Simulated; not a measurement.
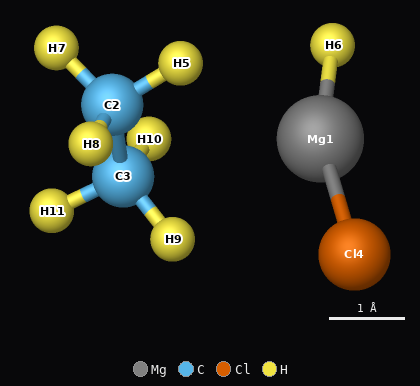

Fig. 1: The structure (ball-and-stick view, seen at a tilt; atoms are numbered from 1 in the order of the input). Sticks mark near contacts. Bond lengths as drawn: Cl–Mg 2.20 Å, C–C 1.52 Å, C–H 1.09 to 1.10 Å and H–Mg 1.69 Å.

**C2H7ClMg: single-point calculation**

System: C2H7ClMg.
Method: RHF-CCSD(T), frozen core/def2-TZVPP.

The geometry is the product side of a reaction. The reaction was set up to form Mg1–H6 and C2–H5 and to break Mg1–C2 and H5–H6 (atoms counted from 1 in the order of the input); sticks are drawn by distance alone. The geometry comes from this level: PBE0-D4/def2-TZVP.

Input file:
```yaml
crystal:
  periodic: [false, false, false]
  atoms:
    - {symbol: Mg, position_ang: [-1.767672, 0.795061, 0.131424]}
    - {symbol: C, position_ang: [1.139486, 0.292414, -0.074885]}
    - {symbol: C, position_ang: [0.298523, -0.962594, 0.104507]}
    - {symbol: Cl, position_ang: [-2.147599, 0.889238, -2.038487]}
    - {symbol: H, position_ang: [0.590266, 1.229068, 0.101232]}
    - {symbol: H, position_ang: [-1.901660, 1.020516, 1.802896]}
    - {symbol: H, position_ang: [1.968471, 0.309176, 0.634171]}
    - {symbol: H, position_ang: [1.542153, 0.357233, -1.085955]}
    - {symbol: H, position_ang: [-0.472434, -1.057368, -0.673831]}
    - {symbol: H, position_ang: [-0.161167, -1.013563, 1.097774]}
    - {symbol: H, position_ang: [0.911633, -1.859181, 0.001254]}
basis:
  gaussian: {orbitals: def2-TZVPP}
correlation: {method: ccsd_t}
```

Run on 4 threads of Oxide Virtual Turin-like, 27 GiB of memory available, shared host.

Launched with:
```bash
dft run in.yaml --threads 4 --pin off --events-out ev --progress --plain --max-ram 9574MiB
```

Output:
```
Functional definition: HF
  name "HF"
  cite "Fock, Z. Phys. 61, 126 (1930) doi:10.1007/BF01340294"
  parent pbe
  exchange = exact_x
  correlation = 0
1417 factors; integrals over basis functions are off by at most 1.6e-3 eV
mean field evaluation 1: about -20107.0059 eV, gradient 3.0e1 eV
mean field evaluation 2: about -20107.1077 eV, gradient 3.0e1 eV
mean field evaluation 4: about -20109.9113 eV, gradient 2.8e0 eV
mean field evaluation 8: about -20109.9483 eV, gradient 1.6e-1 eV
mean field evaluation 16: about -20109.4475 eV, gradient 1.2e1 eV
mean field -20109.94838171 eV, -739.0269720153 hartree, gradient 1.5e-6 eV, S^2 0.000000; 0 other end points of the search recorded, 0 dependent functions left out
8 core orbitals not correlated: weight in the atoms' cores, before any rotation towards them, 1.000 or more for the frozen orbitals, at most 0.000 for the correlated occupied ones
reference -20109.94838171 eV, -739.0269720153 hartree; 16, 16 occupied and 210, 210 virtual orbitals, 1417 factors
second order -20.94644579 eV of doubles, -0.00000000 eV of singles
cycle   1  -22.06104486 eV  change    -1.1e0 eV  update   7.8e-2
cycle   2  -22.51972490 eV  change   -4.6e-1 eV  update   2.3e-2
cycle   3  -22.56717135 eV  change   -4.7e-2 eV  update   8.5e-3
cycle   4  -22.56235622 eV  change    4.8e-3 eV  update   2.6e-3
cycle   5  -22.56192322 eV  change    4.3e-4 eV  update   9.9e-4
cycle   6  -22.56204351 eV  change   -1.2e-4 eV  update   2.9e-4
cycle   7  -22.56198528 eV  change    5.8e-5 eV  update   8.0e-5
cycle   8  -22.56197477 eV  change    1.1e-5 eV  update   2.9e-5
```

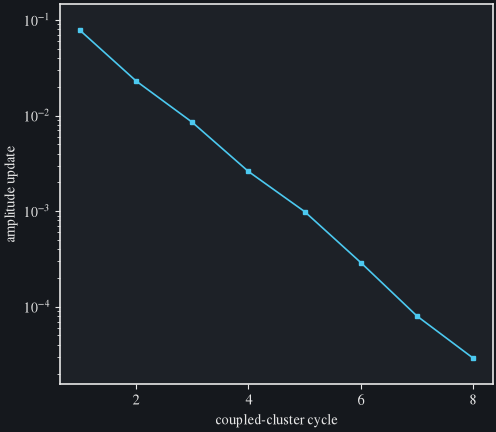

Fig. 2: Convergence of the coupled-cluster equations: amplitude update against the coupled-cluster cycle. The residual falls at every step.

```
perturbative correction -0.67457306 eV, -0.0247901027 hartree
Total energy: -20133.18492954 eV, -739.8808993978 hartree
```

Summary:

```json
{"quantity": "outcome", "value": "converged"}
{"quantity": "total energy", "value": "−20133.1849 eV"}
{"quantity": "mean-field energy", "value": "−20109.9484 eV"}
{"quantity": "CCSD correlation", "value": "−22.5620 eV"}
{"quantity": "(T) correction", "value": "−0.6746 eV"}
{"quantity": "T1 diagnostic", "value": "0.008"}
{"quantity": "SCF solution under orbital rotations", "value": "stable"}
{"quantity": "wall time", "value": "67 s (CPU time 4.3 min)"}
{"quantity": "peak memory", "value": "4.5 GiB"}
```
